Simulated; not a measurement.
# Bands of MoSe₂ along high-symmetry lines

Two layers of MoSe₂; a = 3.302 Å in the plane. The plot shows bands taken from an r²SCAN calculation with spin–orbit coupling by the program (a plane-wave cutoff of 500 eV and 12 × 12 × 1 k-points). Dots are the computed points. Zero is the top of the valence band.

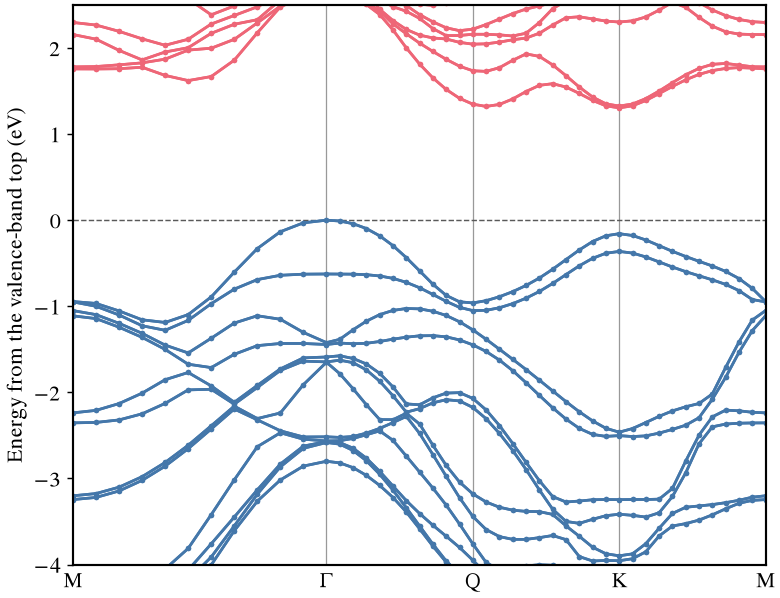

On the lines shown, the highest filled state is at Γ, the lowest empty one at K. That makes an indirect gap of 1.30 eV. Vertical transitions start at 1.46 eV, at K.

| point | highest filled (eV) | lowest empty (eV) | difference (eV) |
| --- | --- | --- | --- |
| M | −0.94 | 1.76 | 2.70 |
| Γ | 0.00 | 2.62 | 2.62 |
| Q | −0.96 | 1.35 | 2.31 |
| K | −0.16 | 1.30 | 1.46 |

Some of these levels lie outside the frame of the plot.

Cost of the run (SCF and bands, r2SCAN+D3(BJ), spin-orbit, MoSe2, 6 atoms, k-mesh 12×12×1, cutoff 500 eV): 5.9 min of wall time on 4 threads of Intel Xeon at 2.50GHz (Skylake/Cascade Lake), shared host.
